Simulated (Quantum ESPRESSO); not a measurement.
# MnAu: energy over the lowest against total spin moment, fitted and tested on a withheld row

System: MnAu, 1 Mn and 1 Au in the cell, space group Pm-3m. Cell as run: a = 3.208, b = 3.208, c = 3.208 Å, angles 90.0, 90.0, 90.0°, 2 atoms. From the study “MnAu: energy against a fixed spin moment”.

Method: PBE; plane waves with GBRV 1.5 PBE potentials (Quantum ESPRESSO 7.5). Settings shared by all rows: cutoff 544.23 eV, 8×8×8 k-mesh, fermi-dirac occupations, smearing width 0.136 eV. The cell holds one seeded atom, so opposed orders, which may lie lower, cannot form in it.

The table, with one value held back:

```
total spin moment (μB a cell)  energy over the lowest (meV a cell)
                            0                                 1511
                        0.688                                 1449
                        1.377                                 1263
                        2.065                                    ?
                        2.754                                  570
                        3.442                                  175
                       4.0794                                    0
                         4.13                                    1
                        4.819                                  241
                        5.507                                 1028
```

What energy over the lowest should the row at total spin moment = 2.065 μB a cell hold? Fit a suitable law to the other rows.

**Law.** Time reversal makes the energy at fixed moment even in the moment, so it is expanded as a Landau series in M². In symbols, E = c0 + c2 M² + c4 M⁴ + c6 M⁶, with energy over the lowest in meV a cell.

**Fit.** Least squares on 9 rows gives c0 = 1528.17, c2 = -157.2, c4 = 3.2062 and c6 = 0.047632.

```
total spin moment (μB a cell)  computed     fit  computed − fit
                            0      1511  1528.2           -17.2
                        0.688      1449  1454.5            -5.5
                        1.377      1263  1242.0            21.0
                        2.754       570   541.1            28.9
                        3.442       175   195.0           -20.0
                       4.0794         0    19.6           -19.6
                         4.13         1    16.0           -15.0
                        4.819       241   203.2            37.8
                        5.507      1028  1038.2           -10.2
```

The fit has a minimum at M = 4.2 μB a cell. Its quadratic term is negative, which makes M = 0 a maximum of the fitted curve.

**Prediction.** At total spin moment = 2.065 μB a cell the law predicts 919.8 meV a cell. The computed value is 960 meV a cell, 40.2 above the prediction (4.4 % of it). The row lies between fitted rows, so this is an interpolation. The miss is 1.9 times the rms residual of the fit, 21.5.

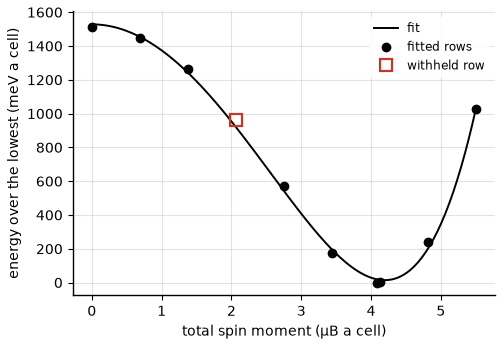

The rows, the fitted law and the withheld row.

Wall times in the study that this comes from, which may hold more runs than are used here (Quantum ESPRESSO's pw.x, SCF, PBE, spin-polarised, MnAu, 2 atoms, k-mesh 8×8×8, cutoff 544.2 eV): 10 runs, 11 to 16 s each, on 2 MPI ranks of Arm Neoverse V2, shared host.

[Logs and program files are shortened in this print: banners, set-up blocks, solver, clock and traceback lines can be left out without a mark of their own.]

[Logs are printed without paths, hosts, clocks, repeated set-up lines and the standing remarks that a program may print on its own settings, such as how far it seeks lower states.]

[Hosts, paths, dates, database ids (printed as entryN), source tags and the programs' standing remarks are cut or masked in the printed files.]

[Where a cell is said to come from a database of computed structures, the database is the Materials Project.]
